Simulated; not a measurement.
# Infrared lines of ZnS

Wurtzite-2H (ZnS, space group P6₃mc, No. 186), with a = 3.738 Å and c = 6.143 Å. The modes were computed with LDA by linear response (a plane-wave cutoff of 420 eV and 9 × 9 × 6 k-points), at the computed lattice constants. Each line is drawn with a width of 6 cm⁻¹, chosen for the plot; the lines are those of transverse modes, and the longitudinal ones of polar modes lie higher.

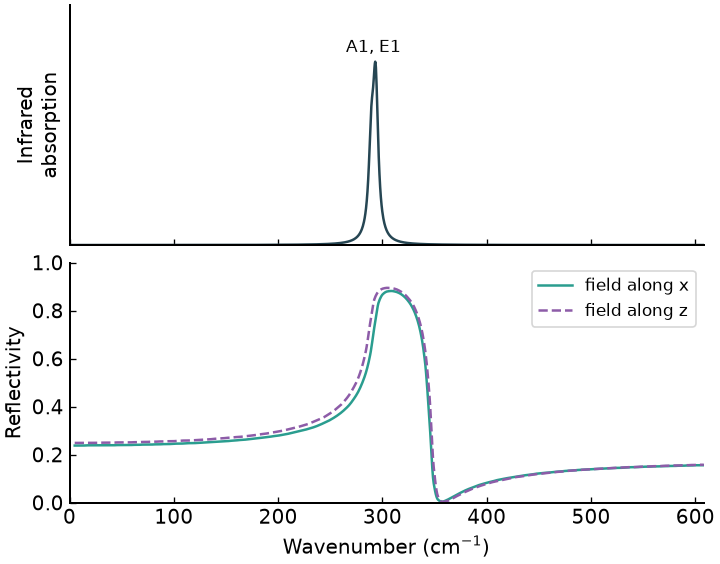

The primitive cell has four atoms, so there are 9 optical modes at the zone centre; they fall on six frequencies. The strongest infrared line is the E1 one at 293.5 cm⁻¹. With the field along x more than 80 % of the light is reflected from about 295 to 330 cm⁻¹: the reststrahlen band. The reflectivity treats each mode as an oscillator whose damping is assumed to be 2 % of its frequency.

Measured cost: 63 s on 8 threads of Intel Xeon at 2.70GHz, shared host (DFPT phonons, LDA, ZnS, 4 atoms, k-mesh 9×9×6, cutoff 420 eV).
